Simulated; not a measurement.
# Mg (hcp) as a reference phase

A reference phase for chemical potentials: Mg (hcp).

Calculated with an electronic-structure code; plane-wave PAW DFT, PBE; relaxation of a reference phase for chemical potentials; PAW set soft_1.

## 1. Set-up

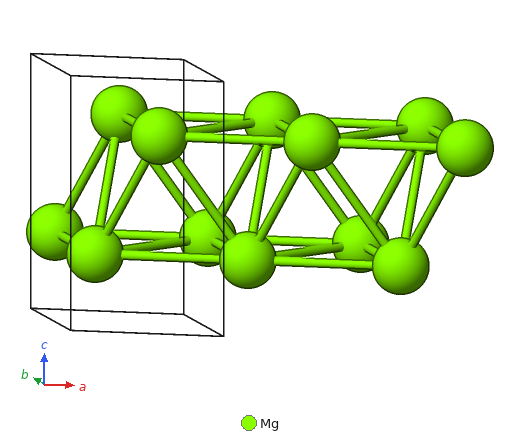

The starting structure, seen slightly off an axis (magnesium green). 3×2×1 cells are drawn.

## 2. Reference phase

Lattice and positions are set free, within the symmetry that the program keeps.

pbe/input.yaml reads:

```yaml
crystal:
  lattice:
    - [3.20927, 0.0, 0.0]
    - [-1.604635, 2.7793093476, 0.0]
    - [0.0, 0.0, 5.21033]
  atoms:
    - { symbol: Mg, position: [0.3333333333, 0.6666666667, 0.25] }
    - { symbol: Mg, position: [0.6666666667, 0.3333333333, 0.75] }
basis:
  ecutwfc: 420
  xc_grid: 2
hamiltonian:
  xc: pbe
  pseudopotentials: { kind: paw, paw: { folder: soft_1 } }
kpoints:
  mp_grid: { grid: [14, 14, 8] }
scf:
  occupations: { method: fermi_dirac, width: 0.05 }
  max_iter: 150
output:
  forces: true
  stress: true
relax:
  f_tol: 0.01
  max_steps: 60
  cell: {}
checkpoint:
  write: "../pbe.run"
  compress: false
  write_wavefunctions: false
  write_every: 100000
```

Launch:

```console
$ dft run input.yaml --threads 2 --pin off --max-ram 7536MiB --backend cpu --events-out ev --progress --plain --runs-dir out
```

Numbers of over 12 decimals in the logs are rounded to 6 here.

The program printed:

```text
[... repeated set-up lines and file paths are left out, and long positions are rounded to six places ...]
Engine: dft, aarch64-unknown-linux-gnu
Pseudopotentials: kind: paw
Pseudopotential: Mg, paw, valence charge 10, recommended cutoff 420 eV (normal), soft_1/Mg.paw
Functional definition: PBE
  parameter kappa = 0.804
  parameter beta = 0.066725
  exchange = pbe_x(kappa = kappa, mu = beta*pi^2/3)
  correlation = pbe_c(beta = beta)
Crystal: 2 atoms, lattice volume = 46.474 Å³
Basis set: ecut = 420 eV, 941 PW (Γ), exchange–correlation on 48×48×72 points (8 copies of the dense FFT grid, shifted against one another)
Bands: 14, of which v1, the nominal top of the filled ones, is band 10 counted from 1 (9 counted from 0)
Symmetry: 24 space group operations
Space group: P63/mmc (ITA 194), of the structure as read, at distance tolerance 3.6e-5 Å
k-points: 120 of 1568
Non-local potential: Mg, projectors of the file, l = 0: 3, l = 1: 2, l = 2: 1
PAW form: soft (Blöchl's): semilocal exchange-correlation on the pseudo side does not see the compensation charge
PAW one-centre angular grid: Mg, 110 points (default); XC on 64 Gauss nodes
Initial density: superposition of atomic densities (chi_scale 0.1, normalization cell)
Initial wavefunctions: pseudopotential atomic-orbital guess
Functional: x = pbe(κ = 0.804, μ = 0.219515), c = pbe(β = 0.066725)
SCF iter   1: F=—  HF=-3847.622302 eV  |F-HF|=—  |Δ(HF+E_count)|=         —  Δρ=1.32e-2  dr2=1.09e-1  ethr=3.10e-3  ⟨swp⟩=5.9  Hψ=8976  notcnv=0
preconditioner: auto → none  [metal: Δε(μ)=0.017 eV  Ē_g=6.871 eV  σ=0.050 eV  W_gap=0.08  n_scr=8 (ndim 8)  ℏωp=10.9 eV  f_vac=0.000  D(μ)=0.75/eV (n_scr^D=2)  sad-step TF]
SCF iter   2: F=—  HF=-3847.622169 eV  |F-HF|=—  |Δ(HF+E_count)|=   1.33e-4  Δρ=9.51e-3  dr2=5.78e-2  ethr=5.46e-4  ⟨swp⟩=2.0  Hψ=3074  notcnv=0
SCF iter   3: F=—  HF=-3847.611591 eV  |F-HF|=—  |Δ(HF+E_count)|=   1.06e-2  Δρ=1.74e-3  dr2=1.41e-3  ethr=2.89e-4  ⟨swp⟩=2.0  Hψ=2128  notcnv=0
SCF iter   4: F=—  HF=-3847.611526 eV  |F-HF|=—  |Δ(HF+E_count)|=   6.55e-5  Δρ=1.28e-4  dr2=5.66e-6  ethr=7.06e-6  ⟨swp⟩=2.0  Hψ=2873  notcnv=0
SCF iter   5: F=—  HF=-3847.611558 eV  |F-HF|=—  |Δ(HF+E_count)|=   3.24e-5  Δρ=1.54e-5  dr2=2.69e-8  ethr=5.00e-10  ⟨swp⟩=3.1  Hψ=6689  notcnv=0
SCF iter   6: F=-3847.611558 eV  HF=-3847.611558 eV  |F-HF|=2.00e-9  |Δ(HF+E_count)|=   1.23e-8  Δρ=2.30e-6  dr2=8.13e-10  ethr=1.35e-10  ⟨swp⟩=3.2  Hψ=4618  notcnv=0
SCF 1 converged in 6 iterations: F = -3847.611558 eV  dr2 = 8.13e-10
  greatest PAW one-centre occupation: 1.000 electrons in one spin orbital (limit 2), on the Mg atom at site 1 (counted from 0), in its partial waves of l = 0
relax step   1: F+E_penalty+E_count = -3847.61155811 eV  Δ(F+E_penalty+E_count) = +0.000e0 eV  max|allowed force component| = 0.000e0 eV/Å  Δτ_max = 0.0000 Å  P = -0.452 GPa  Ω = 46.474 Å³  (6 SCF iters, dr2 threshold 1.00e-7 eV, accepted)
[... the SCF cycles and remarks between the steps are left out from here to the last step ...]
relax step   2: F+E_penalty+E_count = -3847.61244640 eV  Δ(F+E_penalty+E_count) = -8.883e-4 eV  max|allowed force component| = 3.932e-17 eV/Å  Δτ_max = 0.0000 Å  P = -0.091 GPa  Ω = 45.999 Å³  energy of the carried Pulay correction = +2.060e-5 eV  (3 SCF iters, dr2 threshold 2.00e-7 eV, accepted)
relax step   3: F+E_penalty+E_count = -3847.61251110 eV  Δ(F+E_penalty+E_count) = -6.470e-5 eV  max|allowed force component| = 3.932e-17 eV/Å  Δτ_max = 0.0000 Å  P = +0.009 GPa  Ω = 45.873 Å³  energy of the carried Pulay correction = +2.604e-5 eV  (3 SCF iters, dr2 threshold 4.10e-8 eV, accepted)
Initial wavefunctions: pseudopotential atomic-orbital guess (no wavefunctions were taken with the density)
iter 1 solved again at ethr=3.47e-8 eV; its pass at ethr=3.10e-3 eV (dr2=6.94e-6 eV) is discarded
SCF iter   1: F=—  HF=-3847.612450 eV  |F-HF|=—  |Δ(HF+E_count)|=         —  Δρ=5.58e-6  dr2=2.46e-9  ethr=3.47e-8  ⟨swp⟩=4.0  Hψ=14337  notcnv=0
SCF iter   2: F=—  HF=-3847.612483 eV  |F-HF|=—  |Δ(HF+E_count)|=   3.25e-5  Δρ=2.46e-6  dr2=4.63e-10  ethr=1.23e-11  ⟨swp⟩=2.4  Hψ=3067  notcnv=0
SCF iter   3: F=-3847.612483 eV  HF=-3847.612483 eV  |F-HF|=7.41e-11  |Δ(HF+E_count)|=   1.24e-9  Δρ=4.36e-7  dr2=1.68e-11  ethr=1.00e-12  ⟨swp⟩=4.0  Hψ=7738  notcnv=0
SCF 4 converged in 3 iterations: F = -3847.612483 eV  dr2 = 1.68e-11
relax step   4: F+E_penalty+E_count = -3847.61248251 eV  Δ(F+E_penalty+E_count) = +2.859e-5 eV  max|allowed force component| = 4.163e-17 eV/Å  Δτ_max = 0.0000 Å  P = +0.010 GPa  Ω = 45.873 Å³  stress off target by 4.17e-2 GPa  SCF on the basis re-selected at this cell (its energy is not comparable with the rows above)  (3 SCF iters)
basis re-selected at this cell: Δ(F+E_penalty+E_count) = +2.859e-5 eV, ΔP = +0.001 GPa vs the last step (what re-selecting the basis moved, of the pressure what is left beyond the Pulay correction that the steps carried, after the strain that the cell walked [...]
SCF converged after 3 iterations
Free energy (F): -3847.612483 eV
Harris-Foulkes:  -3847.612483 eV  (|F-HF|=7.41e-11)
Internal energy: -3847.606749 eV  (E = F + TS)
E sigma→0 (E₀):  -3847.609616 eV
Entropy (-TS):   -0.005734 eV (-2.867 meV/atom)
Fermi energy:    5.638621 eV
--- Per-component energies (eV) ---
  E_band       = -715.568243
  E_kinetic    = 138.273210
  E_local      = -3427.475474  (includes V_loc(G=0)·N_el)
  E_nonlocal   = 390.946961
  E_hartree    = 1168.916466
  E_xc         = -51.851262
  E_vxc        = -66.880178  (∫ρ·V_xc dr)
  E_paw        = -602.669795  (= ΣΔE_a)
  E_vpaw       = -88.265558  (= ΣTr[D̂ρ^β])
  E_aug_tail   = -0.000288  (compensation charges beyond the density's cutoff)
  E_ewald      = -1463.746566
  E_smearing   = -0.005734  (= −TS)
  E_closure    = 0.000000  (closes the sum)
  Σ components = -3847.612483   (vs F -3847.612483, Δ=0.00e0)
--- Forces (eV/Å), atoms counted from 1 ---
  atom   1  Mg     0.00000000    -0.00000000     0.00000000
  atom   2  Mg     0.00000000     0.00000000    -0.00000000
  max |Σ_I F_I| component: 9.25e-18 eV/Å
--- Stress (GPa, compression-positive) ---
       -0.006029      -0.000000       0.000000
       -0.000000      -0.006029       0.000000
        0.000000       0.000000       0.041744
  P = ⅓ Tr σ = 0.0099 GPa (0.099 kbar)
--- Relaxed structure (3 steps of the walk, 3 accepted, 1 SCFs on fresh bases) ---
  F+E_penalty+E_count = -3847.61248251 eV   max|allowed force component| = 4.163e-17 eV/Å   (the final SCF, on the basis selected at the relaxed cell)
  cell:  # Å, volume = 45.8726 Å³
    - [3.191318, 0.0, 0.0]
    - [-1.595659, 2.763762, 0.0]
    - [0.0, 0.0, 5.200945]
  atoms:
    - { symbol: Mg, position: [0.333333, 0.666667, 0.25] }
    - { symbol: Mg, position: [0.666667, 0.333333, 0.750000] }
```

Run time: 6.4 s. Hardware: 2 threads of Arm Neoverse V2, shared host; peak memory 0.34 GiB.

The steps of the relaxation:

| step | energy less that of the first step (eV) | largest force component (eV/Å) | pressure (GPa) | volume (Å³) |
| --- | --- | --- | --- | --- |
| 1 | 0.0000 | 0.0000 | -0.45 | 46.47 |
| 2 | -0.0009 | 0.0000 | -0.09 | 46.00 |
| 3 | -0.0010 | 0.0000 | 0.01 | 45.87 |
| 4* | -0.0009 | 0.0000 | 0.01 | 45.87 |

Relaxation steps marked * repeat the geometry before them on a plane-wave basis chosen anew for their cell, so energy and pressure can jump there.

The run keeps the 24 symmetry operations that it works with, so distortions that break them were not tested.

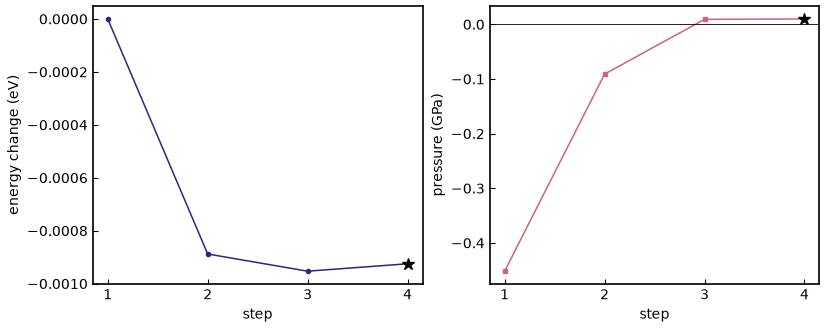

Energy and pressure along the relaxation. Stars mark steps on a basis chosen anew.

| conventional cell, symmetrised | before | after | change |
| --- | --- | --- | --- |
| a (Å) | 3.209 | 3.191 | -0.6 % |
| b (Å) | 3.209 | 3.191 | -0.6 % |
| c (Å) | 5.210 | 5.201 | -0.2 % |
| volume (Å³/atom) | 23.24 | 22.94 | -1.3 % |

Final coordinates:

```xyz
2
Lattice="3.1913 0.0000 0.0000 -1.5957 2.7638 0.0000 0.0000 0.0000 5.2009" Properties=species:S:1:pos:R:3 pbc="T T T"
Mg    0.0000    1.8425    1.3002
Mg    1.5957    0.9213    3.9007
```

Numbers from this step:

```
energy per atom on the program's zero : -1923.8048 eV
```

The relaxation ends with a pressure of 0.01 GPa.

## 3. Summary of results

```
volume per atom, start and end   : 23.24 and 22.94 Å³
cell vectors at the end, lengths : 3.191, 3.191, 5.201 Å
```

In words: The cell shrank by 1.3 % in volume. The energy per atom is on the program's own zero and has a meaning only in differences between runs alike.

[Logs are printed without paths, hosts, clocks, repeated set-up lines and the standing remarks that a program may print on its own settings, such as how far it seeks lower states.]

[Elemental Th, Pa, Ac and Ra were run at their measured lattice, without relaxation.]

[Hosts, paths, dates, database ids (printed as entryN), source tags and the programs' standing remarks are cut or masked in the printed files.]
